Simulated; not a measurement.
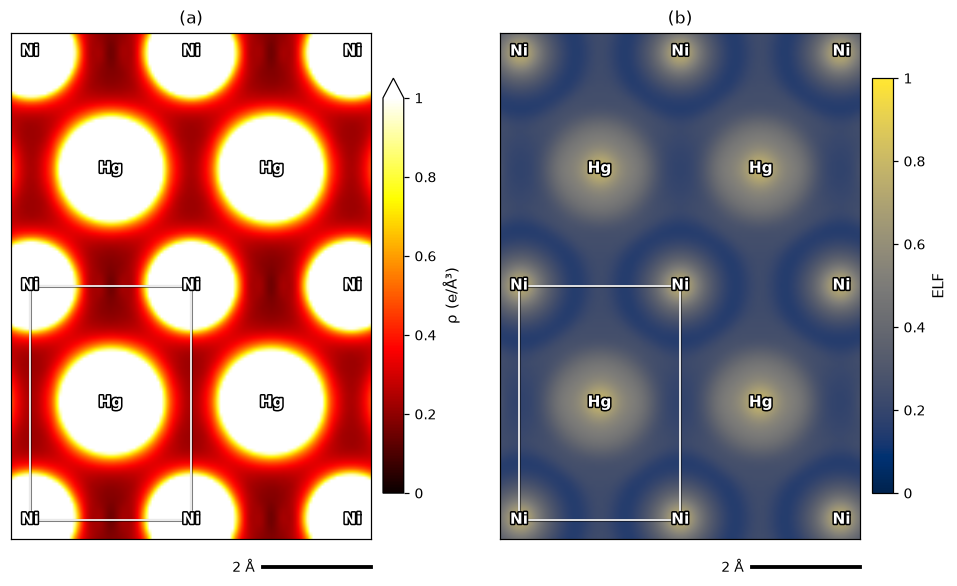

NiHg. (a) valence electron density; (b) electron localisation function on the (011) plane of the conventional cell.

Space group P4/mmm; computed pressure about 18 GPa in this cell; the program warned that a starting moment wasn't kept; spin-polarised, but the moments vanished.

Theory: DFT, PBE, PAW with the program's default frozen-core files, scalar-relativistic.

Core electrons are frozen (PAW), and the valence fields are smoothed inside the atomic spheres.

What does the map show?

Answer. The plane passes through Ni and Hg nuclei.
Ni–Hg (2.63 Å): the density is about 0.34 e/Å³ at the midpoint; the ELF is about 0.25 at the midpoint (no localised pair shows between them).
Ni–Ni (2.98 Å): ρ is about 0.15 e/Å³ halfway; the ELF is about 0.25 at the midpoint (no localised pair shows between them).
Hg–Hg (2.98 Å): ρ at the midpoint is about 0.24 e/Å³; the ELF is about 0.20 at the midpoint: no shared electron pair shows on this line.
Between the atoms the lowest density in this plane is 0.15 e/Å³.
The features right at Ni and Hg lie inside the PAW spheres, where the map follows smoothed inner orbitals and isn't to be read closely.

Does the calculation give a band gap?

Answer. It is metallic or semimetallic at this level of theory: no gap opens.

Timing: the run behind this (2 atoms in its input) needed 5.8 s on 4 threads of Arm Neoverse V1, with a peak memory of 0.4 GiB. The command was `dft run input.yaml --threads 4 --pin off --max-ram 8192MiB --backend cpu --events-out ev --progress --plain --runs-dir out`. The host was shared, so the time is rough. The program was a development build.
